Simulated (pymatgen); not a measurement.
# Diffraction lines of CdAs₂

CdAs₂, tetragonal, space group I4₁22 (No. 98), a = 8.038 Å and c = 4.726 Å (computed by DFT). This is a computed pattern, not a measured one: kinematic X-ray intensities for Cu Kα radiation (1.5418 Å) from 10° to 60°, with the atoms at rest and neutral spherical atoms. Lines under 0.5 % of the strongest are left out.

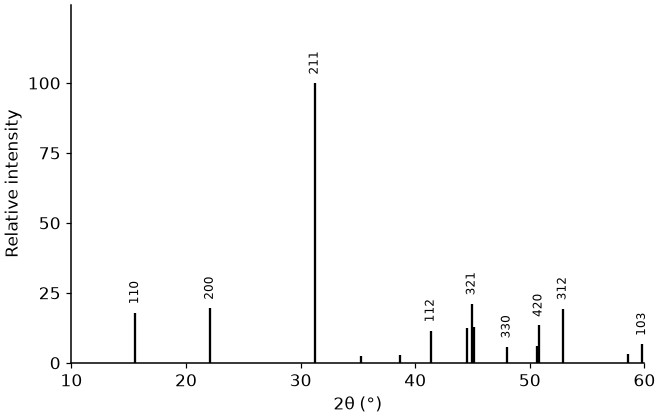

The strongest line is (211) at 2θ = 31.26°, which by Bragg's law belongs to a spacing of 2.861 Å. The next strongest, (321) at 44.96°, reaches 21 % of it. Beyond 40° no line exceeds 22 %; atomic scattering factors for X-rays fall with angle. For every line h + k + l is even: the cell is body-centred, and the other reflections cancel.

The nine strongest lines:

| 2θ (°) | d (Å) | hkl | planes | relative intensity |
| --- | --- | --- | --- | --- |
| 15.59 | 5.684 | 110 | 4 | 18 |
| 22.12 | 4.019 | 200 | 4 | 20 |
| 31.26 | 2.861 | 211 | 16 | 100 |
| 41.38 | 2.182 | 112 | 8 | 11 |
| 44.48 | 2.037 | 202 | 8 | 12 |
| 44.96 | 2.016 | 321 | 16 | 21 |
| 45.12 | 2.010 | 400 | 4 | 13 |
| 50.80 | 1.797 | 420 | 8 | 13 |
| 52.91 | 1.731 | 312 | 16 | 19 |

Run time: 1.3 s on 1 thread of Arm Neoverse V2, shared host (pymatgen, X-ray powder pattern, CdAs2).
